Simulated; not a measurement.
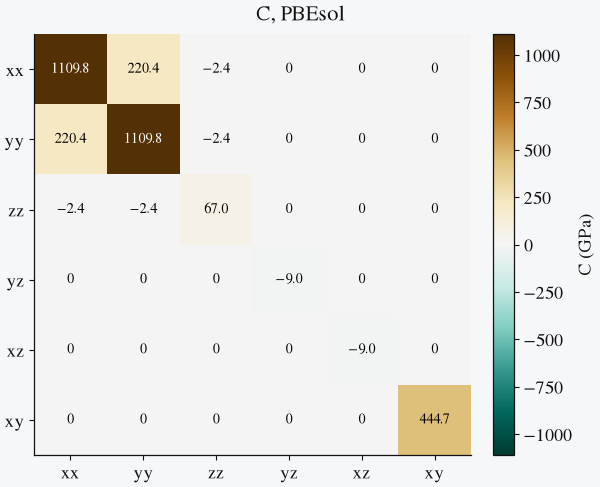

Computed with an electronic-structure code: elastic stress-strain coefficients at zero temperature from small strains of the given cell, Voigt order xx yy zz yz xz xy, Cartesian axes of the cell vectors; plane waves with PAW datasets, Γ-centred k mesh. Level: PBEsol, no spin polarisation.

- wave cutoff: 420 eV
- k mesh: 18×18×12
- occupations: Fermi–Dirac
- smearing width: 0.15 eV
- ions: relaxed
- strain amplitude: 0.005

The given structure:
```xyz
2
Lattice="2.4481 0.0000 0.0000 -1.2241 2.1201 0.0000 0.0000 0.0000 3.3016" Properties=species:S:1:pos:R:3 pbc="T T T"
C     0.0000    1.4134    0.0000
C     1.2241    0.7067    0.0000
```

Figure. Stiffness matrix in Voigt order for C, space group P6/mmm (No. 191).

Its least eigenvalue is negative (−9 GPa), so the crystal is mechanically unstable.

Keep in mind: metal sensitive to the k mesh.

Cost: the PBEsol elastic-constant run behind this (2 atoms in its input) took 3.2 min of wall time on one thread of Intel Xeon Platinum 8259CL (Skylake/Cascade Lake), with a peak memory of 0.52 GiB. The host was shared with other jobs. The program was a development build.
